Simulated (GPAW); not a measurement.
**Local fields in the dielectric function of CdS (Hawleyite)**

What do local fields and a kernel do to the response of CdS (Hawleyite)?

Calculated with GPAW 26.7.0; LDA and many-body steps on it, plane waves.

**1. The starting structure**

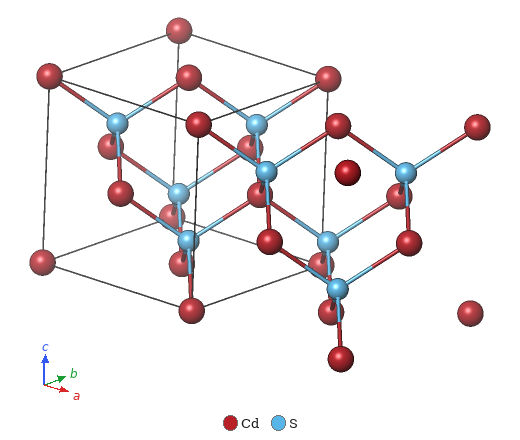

The starting structure, seen from a free direction (cadmium red, sulfur blue). 2×1×1 cells are drawn. This picture shows the conventional cell, with its axes. Bonds to atoms that aren't drawn are left out. Some periodic images of atoms are drawn too.

As a file:

```cif
data_structure
_symmetry_space_group_name_H-M 'P 1'
_symmetry_Int_Tables_number 1
_cell_length_a 4.1246
_cell_length_b 4.1246
_cell_length_c 4.1246
_cell_angle_alpha 60.000
_cell_angle_beta 60.000
_cell_angle_gamma 60.000
_cell_volume 49.62
loop_
_atom_site_label
_atom_site_type_symbol
_atom_site_fract_x
_atom_site_fract_y
_atom_site_fract_z
_atom_site_occupancy
Cd1 Cd 0.00000 0.00000 0.00000 1
S2 S 0.25000 0.25000 0.25000 1
```

The cell and positions come from the Crystallography Open Database and are kept as given unless a step says otherwise.

**2. Empty states on the mesh, 10×10×10 mesh, 65 bands**

This step: GPAW 26.7.0; DFT, LDA, plane waves, PAW.

The sums over transitions need many empty states on a uniform mesh; this step solves for them.

Input file run.py:

```python
import json
import numpy as np
from gpaw.mpi import world
from gpaw import GPAW

calc = GPAW('gs.gpw').fixed_density(kpts={'size': (10, 10, 10), 'gamma': True},
    nbands=75,
    convergence={'bands': 65},
    txt='nscf.txt')
calc.write('full.gpw', mode='all')
res = {}
kpts = calc.get_ibz_k_points()
res['kpts'] = kpts
res['eigenvalues'] = [calc.get_eigenvalues(kpt=k) for k in range(len(kpts))]
res['n_electrons'] = calc.get_number_of_electrons()

if world.rank == 0:
    with open('result.json', 'w') as f:
        json.dump(res, f, default=lambda x: x.tolist())
```

Command:

```
> mpirun -n 12 gpaw python run.py
```

Numbers of over 12 decimals in the logs are rounded to 6 here.

The program printed:

```text
Diagonalizing LCAO Hamiltonian
Converting LCAO to pw mode
convergence criteria:
- Maximum integral of absolute [eigenst]ate change: 4e-08 eV^2 / valence electron
maximum number of iterations: 100

SCF iterations
|iter     |     time |      energy | eigst |  dens |
|iter:   1|  |             | +3.96 |       |
|iter:   2|  |             | +2.72 |       |
|iter:   3|  |             | +1.51 |       |
[...]
|iter:  20|  |             | -7.04 |       |
|iter:  21|  |             | -7.33 |       |
|iter:  22|  |             | -7.55c|       |
SCF steps: 22
  __  _  _
 | _ |_)|_||  |
 |__||  | ||/\| - 26.7.0

Input parameters:
  mode=PW(ecut=450.000000),
  convergence={'bands': 65},
  gpts=array([21, 21, 21]),
  kpts=MonkhorstPack(size=(10, 10, 10), gamma=True),
  maxiter=100,
  nbands=75,
  occupations=Occupations(name='fermi-dirac', width=0.001, fixmagmom=False),
  parallel={},
  xc=XC(name='LDA')
# Writing to full.gpw (mode='all')
  [... matrices ...]

timing:  # [seconds]
  Total: 0.088  # ━━━━━━━━━━━━━━━━━━━━━━━━━━━━━━━━━━━━━━━━━━━━━━━━━━━━━━━━━━━
```

Run time: 30 s. Hardware: 12 MPI ranks of Arm Neoverse V1, shared host; peak memory 1.9 GiB; 5 min of CPU time.

Numbers from this step:

| Item | Value |
| --- | --- |
| gap | 0.8469 eV |
| k of the valence top | 0, 0, 0 |
| k of the conduction bottom | 0, 0, 0 |
| least direct gap | 0.8469 eV |
| k points computed | 47 |
| lowest point of the top converged band, above the valence top | 54.6804 eV |

On this mesh the gap is 0.847 eV.

**3. RPA response**

The response function is computed on a frequency grid, with local fields up to the given cutoff.

This step: linear response, RPA, on LDA, plane waves, PAW.

Input file run.py:

```python
import json
import numpy as np
from gpaw.mpi import world
from gpaw.response.df import DielectricFunction

df = DielectricFunction('full.gpw',
    ecut=50,
    nbands=65,
    eta=0.2,
    frequencies={'type': 'nonlinear', 'domega0': 0.05, 'omega2': 10.0},
    intraband=False,
    txt='df.txt')
res = {'optical': {}, 'eels': []}
for d in 'x':
    y0, y = df.get_dielectric_function(direction=d, xc='RPA', filename=None)
    res['optical'][d] = [y0.real, y0.imag, y.real, y.imag]
res['w'] = df.get_frequencies()
for q_c in [[0.1, 0, 0], [0.2, 0, 0], [0.5, 0, 0], [0.8, 0, 0], [1.2, 0, 0]]:
    res['eels'].append(df.get_eels_spectrum(q_c=q_c, xc='RPA', filename=None))

if world.rank == 0:
    with open('result.json', 'w') as f:
        json.dump(res, f, default=lambda x: x.tolist())
```

Command:

```
> mpirun -n 12 gpaw python run.py
```

The program printed:

```text
Using integrator: PointIntegrator
NonLinearFrequencyDescriptor(from 0.000 to 70.750 eV, 361 points)
Nonperiodic BCs:  [False False False]
Using integrator: PointIntegrator
NonLinearFrequencyDescriptor(from 0.000 to 70.750 eV, 361 points)
Nonperiodic BCs:  [False False False]

Calculating chi0 body with:
    Ground state adapter containing:
    Number of spins: 1
    Number of kpoints: 1000
    Number of irreducible kpoints: 47
    Number of completely occupied states: 9
    Number of partially occupied states: 9
    Occupied states memory: 1.271805 M / cpu

    Linear response parametrization:
    q_c: [0.0, 0.0, 0.0]
    Number of frequency points: 361
    Planewave cutoff: 50.0
    Number of bands: 65
    Number of planewaves: 51
    Broadening (eta): 0.2
    comm.size: 12
    kncomm.size: 12
    blockcomm.size: 1

    Memory estimate of potentially large arrays:
        chi0_wGG: 14.327408 M / cpu
Integrating chi0 body.

Symmetries of q_c:
    Direct symmetries (Uq -> q): 24
    Indirect symmetries (TUq -> q): 24
In total 48 allowed symmetries.

  [... matrices ...]
47 groups of equivalent kpoints. 95.3% reduction.

Integral kind: spectral function

Calculating chi0 optical extensions with:
    Ground state adapter containing:
    Number of spins: 1
    Number of kpoints: 1000
    Number of irreducible kpoints: 47
    Number of completely occupied states: 9
    Number of partially occupied states: 9
    Occupied states memory: 1.271805 M / cpu

    Linear response parametrization:
    Number of frequency points: 361
    Planewave cutoff: 50.0
    Number of bands: 65
    Number of planewaves: 51
    Broadening (eta): 0.2
Integrating chi0 head and wings.

Symmetries of q_c:
    Direct symmetries (Uq -> q): 24
    Indirect symmetries (TUq -> q): 24
In total 48 allowed symmetries.

  [... matrices ...]
47 groups of equivalent kpoints. 95.3% reduction.

Integral kind: spectral function wings

Calculating chi0 body with:
    Ground state adapter containing:
    Number of spins: 1
    Number of kpoints: 1000
    Number of irreducible kpoints: 47
    Number of completely occupied states: 9
    Number of partially occupied states: 9
    Occupied states memory: 1.271805 M / cpu

    Linear response parametrization:
    q_c: [0.1, 0.0, 0.0]
    Number of frequency points: 361
    Planewave cutoff: 50.0
    Number of bands: 65
    Number of planewaves: 43
    Broadening (eta): 0.2
    comm.size: 12
    kncomm.size: 12
    blockcomm.size: 1

    Memory estimate of potentially large arrays:
        chi0_wGG: 10.185074 M / cpu
Integrating chi0 body.

Symmetries of q_c:
    Direct symmetries (Uq -> q): 6
    Indirect symmetries (TUq -> q): 0
In total 6 allowed symmetries.

  [... matrices ...]
220 groups of equivalent kpoints. 78.0% reduction.

Integral kind: spectral function

[... 4 further calls ...]
```

It took 22 s on 12 MPI ranks; peak memory 3.2 GiB.

Numbers from this step:

- ε at zero frequency: 6.916
- the same without local fields: 7.543

The static value is 6.92.

The ε₂ has structure finer than the step of the table below, so its rows give means over 2 eV, whole bins alone (the curve runs from 0 to 39.8 eV). Peaks (eV: height): xx, no local fields 5.8: 8.66; xx, local fields 4.0: 5.04, 5.8: 6.59.

RPA, broadening 0.2 eV. Table of ε₂ by photon energy; means over each step:

```csv
photon energy (eV),"xx, no local fields","xx, local fields"
2,2.03,2.00
4,4.68,4.32
6,7.25,5.43
8,5.15,4.34
10,1.89,1.80
12,1.26,1.25
14,0.879,0.886
16,0.570,0.565
18,0.406,0.505
20,0.402,0.461
22,0.266,0.348
24,0.215,0.297
26,0.178,0.273
28,0.160,0.218
30,0.151,0.184
32,0.137,0.144
34,0.140,0.116
36,0.167,0.142
38,0.111,0.105
```

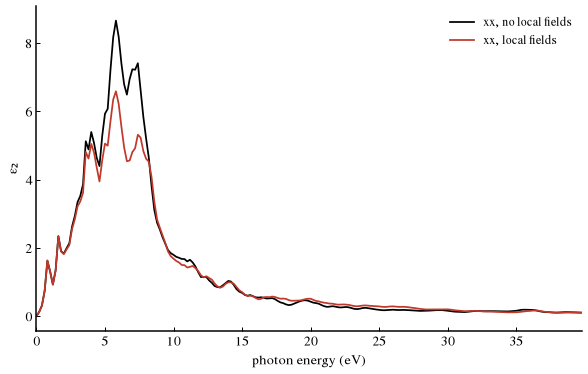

ε₂ against photon energy.

Optical limit, local fields. Table of loss function, xx by energy loss; read off at these points:

```csv
energy loss (eV),"loss function, xx"
0.0,0
2.0,0.0429
4.0,0.0984
6.0,0.151
8.0,0.215
10.0,0.538
12.0,0.815
13.4,1.19
14.0,0.977
15.4,1.57
16.0,1.55
18.0,1.14
20.0,1.02
22.0,0.810
24.0,0.646
26.0,0.560
28.0,0.449
30.0,0.377
32.0,0.274
34.0,0.188
36.0,0.221
38.0,0.148
```

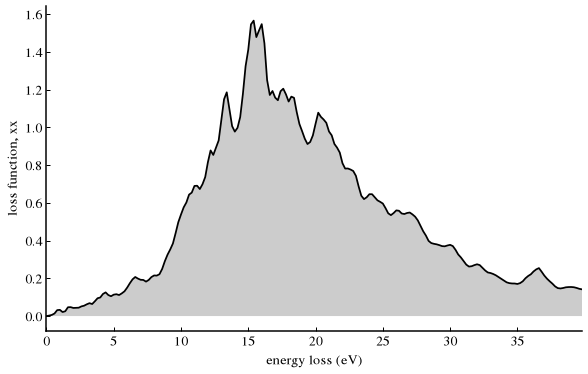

Loss function, xx, plotted against energy loss.

The -Im 1/eps(q) has structure finer than the step of the table below, so its rows give means over 5 eV, whole bins alone (the curve runs from 0 to 39.8 eV). Peaks (eV: height): q = 0.187 1/A 13.4: 1.07, 15.2: 1.36; q = 0.373 1/A 16.2: 1.17; q = 0.933 1/A 18.2: 0.952; q = 1.493 1/A 24.8: 0.676, 36.6: 0.360; q = 2.239 1/A 30.6: 0.437.

RPA, local fields; q along the first reciprocal vector. -Im 1/eps(q) against energy loss; means over each step:

```csv
energy loss (eV),q = 0.187 1/A,q = 0.373 1/A,q = 0.933 1/A,q = 1.493 1/A,q = 2.239 1/A
5,0.118,0.108,0.0549,0.0386,0.0313
10,0.492,0.456,0.294,0.158,0.0825
15,1.08,1.01,0.594,0.271,0.121
20,0.881,0.902,0.855,0.515,0.200
25,0.599,0.602,0.663,0.625,0.296
30,0.376,0.364,0.373,0.466,0.375
35,0.264,0.276,0.301,0.320,0.329
```

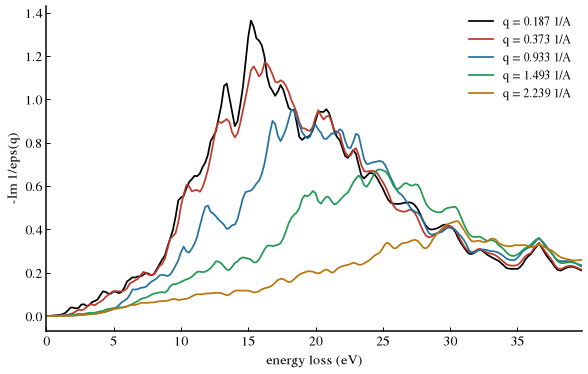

-Im 1/eps(q), plotted against energy loss.

**4. ALDA response**

This step: linear response, ALDA, on LDA, plane waves, PAW.

Edit run.py of step 3 so:

```diff
@@ -14,7 +14,7 @@
 for d in 'x':
-    y0, y = df.get_dielectric_function(direction=d, xc='RPA', filename=None)
+    y0, y = df.get_dielectric_function(direction=d, xc='ALDA', filename=None)
     res['optical'][d] = [y0.real, y0.imag, y.real, y.imag]
 res['w'] = df.get_frequencies()
-for q_c in [[0.1, 0, 0], [0.2, 0, 0], [0.5, 0, 0], [0.8, 0, 0], [1.2, 0, 0]]:
-    res['eels'].append(df.get_eels_spectrum(q_c=q_c, xc='RPA', filename=None))
+for q_c in [[0.5, 0, 0]]:
+    res['eels'].append(df.get_eels_spectrum(q_c=q_c, xc='ALDA', filename=None))
```

Command:

```
> mpirun -n 12 gpaw python run.py
```

The program printed:

```text
Using integrator: PointIntegrator
NonLinearFrequencyDescriptor(from 0.000 to 70.750 eV, 361 points)
Nonperiodic BCs:  [False False False]
Using integrator: PointIntegrator
NonLinearFrequencyDescriptor(from 0.000 to 70.750 eV, 361 points)
Nonperiodic BCs:  [False False False]

Calculating chi0 body with:
    Ground state adapter containing:
    Number of spins: 1
    Number of kpoints: 1000
    Number of irreducible kpoints: 47
    Number of completely occupied states: 9
    Number of partially occupied states: 9
    Occupied states memory: 1.271805 M / cpu

    Linear response parametrization:
    q_c: [0.0, 0.0, 0.0]
    Number of frequency points: 361
    Planewave cutoff: 50.0
    Number of bands: 65
    Number of planewaves: 51
    Broadening (eta): 0.2
    comm.size: 12
    kncomm.size: 12
    blockcomm.size: 1

    Memory estimate of potentially large arrays:
        chi0_wGG: 14.327408 M / cpu
Integrating chi0 body.

Symmetries of q_c:
    Direct symmetries (Uq -> q): 24
    Indirect symmetries (TUq -> q): 24
In total 48 allowed symmetries.

  [... matrices ...]
47 groups of equivalent kpoints. 95.3% reduction.

Integral kind: spectral function

Calculating chi0 optical extensions with:
    Ground state adapter containing:
    Number of spins: 1
    Number of kpoints: 1000
    Number of irreducible kpoints: 47
    Number of completely occupied states: 9
    Number of partially occupied states: 9
    Occupied states memory: 1.271805 M / cpu

    Linear response parametrization:
    Number of frequency points: 361
    Planewave cutoff: 50.0
    Number of bands: 65
    Number of planewaves: 51
    Broadening (eta): 0.2
Integrating chi0 head and wings.

Symmetries of q_c:
    Direct symmetries (Uq -> q): 24
    Indirect symmetries (TUq -> q): 24
[...]
(0,0)   1.00000000  0.99994722  yes
      (1,-1)  0.00000000  0.00000000  yes
      (1,0)   0.00000000  0.00000000  yes
[...]
In total: 1.000000 of the surface norm square is covered on average
      In total: 1.000000 of the surface norm square could be covered on average

    RSHE of atom 1
      (l,m)   max weight  avg weight  included
[...]
In total: 1.000000 of the surface norm square is covered on average
      In total: 1.000000 of the surface norm square could be covered on average

  [... matrices ...]

Calculating chi0 body with:
    Ground state adapter containing:
    Number of spins: 1
    Number of kpoints: 1000
    Number of irreducible kpoints: 47
    Number of completely occupied states: 9
    Number of partially occupied states: 9
    Occupied states memory: 1.271805 M / cpu

    Linear response parametrization:
    q_c: [0.5, 0.0, 0.0]
    Number of frequency points: 361
    Planewave cutoff: 50.0
    Number of bands: 65
    Number of planewaves: 40
    Broadening (eta): 0.2
    comm.size: 12
    kncomm.size: 12
    blockcomm.size: 1

    Memory estimate of potentially large arrays:
        chi0_wGG: 8.8134765625 M / cpu
Integrating chi0 body.

Symmetries of q_c:
    Direct symmetries (Uq -> q): 6
    Indirect symmetries (TUq -> q): 6
In total 12 allowed symmetries.

  [... matrices ...]
116 groups of equivalent kpoints. 88.4% reduction.

Integral kind: spectral function

Calculating ALDA kernel
Calculating f(G)
    Calculating PAW corrections

    RSHE of atom 0
      (l,m)   max weight  avg weight  included
[...]
[... further lines of this kind ...]
      In total: 1.000000 of the surface norm square is covered on average
      In total: 1.000000 of the surface norm square could be covered on average

    RSHE of atom 1
      (l,m)   max weight  avg weight  included
[...]
(4,-2)  0.00000000  0.00000000  yes
      (4,-1)  0.00000000  0.00000000  yes
      In total: 1.000000 of the surface norm square is covered on average
      In total: 1.000000 of the surface norm square could be covered on average
```

Wall time 7.2 s (12 MPI ranks); peak memory 3.3 GiB.

This step gave:

```yaml
eps_at_zero_frequency: 7.218
the_same_without_local_fields: 7.543
```

The static value is 7.22.

The ε₂ has structure finer than the step of the table below, so its rows give means over 2 eV, whole bins alone (the curve runs from 0 to 39.8 eV). Peaks (eV: height): xx, no local fields 5.8: 8.66; xx, local fields 4.0: 5.48, 5.8: 6.86, 7.4: 5.59.

ALDA, broadening 0.2 eV. ε₂ against photon energy; means over each step:

```csv
photon energy (eV),"xx, no local fields","xx, local fields"
2,2.03,2.14
4,4.68,4.69
6,7.25,5.72
8,5.15,4.44
10,1.89,1.83
12,1.26,1.26
14,0.879,0.876
16,0.570,0.562
18,0.406,0.500
20,0.402,0.465
22,0.266,0.351
24,0.215,0.295
26,0.178,0.249
28,0.160,0.194
30,0.151,0.165
32,0.137,0.130
34,0.140,0.116
36,0.167,0.148
38,0.111,0.106
```

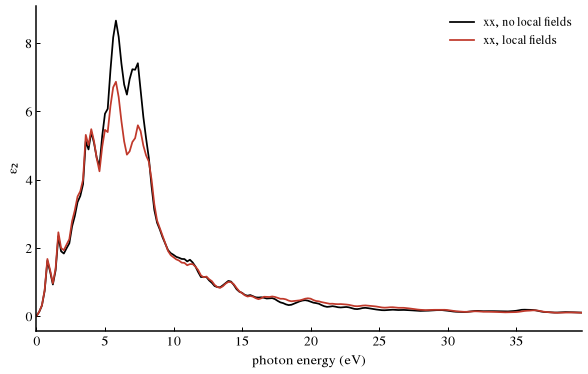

ε₂, plotted against photon energy.

**5. RPA response, local-field cutoff (10×10×10 mesh, 65 bands, screening to 15 eV, broadening 0.2 eV)**

This step: linear response, RPA, on LDA, plane waves, PAW.

Edit run.py of step 4 so:

```diff
@@ -6,3 +6,3 @@
 df = DielectricFunction('full.gpw',
-    ecut=50,
+    ecut=15,
     nbands=65,
@@ -14,3 +14,3 @@
 for d in 'x':
-    y0, y = df.get_dielectric_function(direction=d, xc='ALDA', filename=None)
+    y0, y = df.get_dielectric_function(direction=d, xc='RPA', filename=None)
     res['optical'][d] = [y0.real, y0.imag, y.real, y.imag]
@@ -18,3 +18,3 @@
 for q_c in [[0.5, 0, 0]]:
-    res['eels'].append(df.get_eels_spectrum(q_c=q_c, xc='ALDA', filename=None))
+    res['eels'].append(df.get_eels_spectrum(q_c=q_c, xc='RPA', filename=None))
```

Command:

```
> mpirun -n 12 gpaw python run.py
```

The program printed:

```text
Using integrator: PointIntegrator
NonLinearFrequencyDescriptor(from 0.000 to 70.750 eV, 361 points)
Nonperiodic BCs:  [False False False]
Using integrator: PointIntegrator
NonLinearFrequencyDescriptor(from 0.000 to 70.750 eV, 361 points)
Nonperiodic BCs:  [False False False]

Calculating chi0 body with:
    Ground state adapter containing:
    Number of spins: 1
    Number of kpoints: 1000
    Number of irreducible kpoints: 47
    Number of completely occupied states: 9
    Number of partially occupied states: 9
    Occupied states memory: 1.271805 M / cpu

    Linear response parametrization:
    q_c: [0.0, 0.0, 0.0]
    Number of frequency points: 361
    Planewave cutoff: 15.0
    Number of bands: 65
    Number of planewaves: 9
    Broadening (eta): 0.2
    comm.size: 12
    kncomm.size: 12
    blockcomm.size: 1

    Memory estimate of potentially large arrays:
        chi0_wGG: 0.446182 M / cpu
Integrating chi0 body.

Symmetries of q_c:
    Direct symmetries (Uq -> q): 24
    Indirect symmetries (TUq -> q): 24
In total 48 allowed symmetries.

  [... matrices ...]
47 groups of equivalent kpoints. 95.3% reduction.

Integral kind: spectral function

Calculating chi0 optical extensions with:
    Ground state adapter containing:
    Number of spins: 1
    Number of kpoints: 1000
    Number of irreducible kpoints: 47
    Number of completely occupied states: 9
    Number of partially occupied states: 9
    Occupied states memory: 1.271805 M / cpu

    Linear response parametrization:
    Number of frequency points: 361
    Planewave cutoff: 15.0
    Number of bands: 65
    Number of planewaves: 9
    Broadening (eta): 0.2
Integrating chi0 head and wings.

Symmetries of q_c:
    Direct symmetries (Uq -> q): 24
    Indirect symmetries (TUq -> q): 24
In total 48 allowed symmetries.

  [... matrices ...]
47 groups of equivalent kpoints. 95.3% reduction.

Integral kind: spectral function wings

Calculating chi0 body with:
    Ground state adapter containing:
    Number of spins: 1
    Number of kpoints: 1000
    Number of irreducible kpoints: 47
    Number of completely occupied states: 9
    Number of partially occupied states: 9
    Occupied states memory: 1.271805 M / cpu

    Linear response parametrization:
    q_c: [0.5, 0.0, 0.0]
    Number of frequency points: 361
    Planewave cutoff: 15.0
    Number of bands: 65
    Number of planewaves: 8
    Broadening (eta): 0.2
    comm.size: 12
    kncomm.size: 12
    blockcomm.size: 1

    Memory estimate of potentially large arrays:
        chi0_wGG: 0.3525390625 M / cpu
Integrating chi0 body.

Symmetries of q_c:
    Direct symmetries (Uq -> q): 6
    Indirect symmetries (TUq -> q): 6
In total 12 allowed symmetries.

  [... matrices ...]
116 groups of equivalent kpoints. 88.4% reduction.

Integral kind: spectral function
```

Wall time 7.9 s (12 MPI ranks); peak memory 2.9 GiB; 82 s of CPU time.

Numbers from this step:

| Property | Result |
| --- | --- |
| ε at zero frequency | 7.027 |
| the same without local fields | 7.543 |

The static value is 7.03.

(Continued in part 2 of 2.)

[Paths, hosts, dates, memory and timing lines, banners, echoed tables and standing remarks are left out of the program output.]

[Logs are printed without paths, hosts, clocks, repeated set-up lines and the standing remarks that a program may print on its own settings, such as how far it seeks lower states.]

[Runs of the session that timed out or met a known fault of the program may be left out.]

[Hosts, paths, dates, database ids (printed as entryN), source tags and the programs' standing remarks are cut or masked in the printed files.]
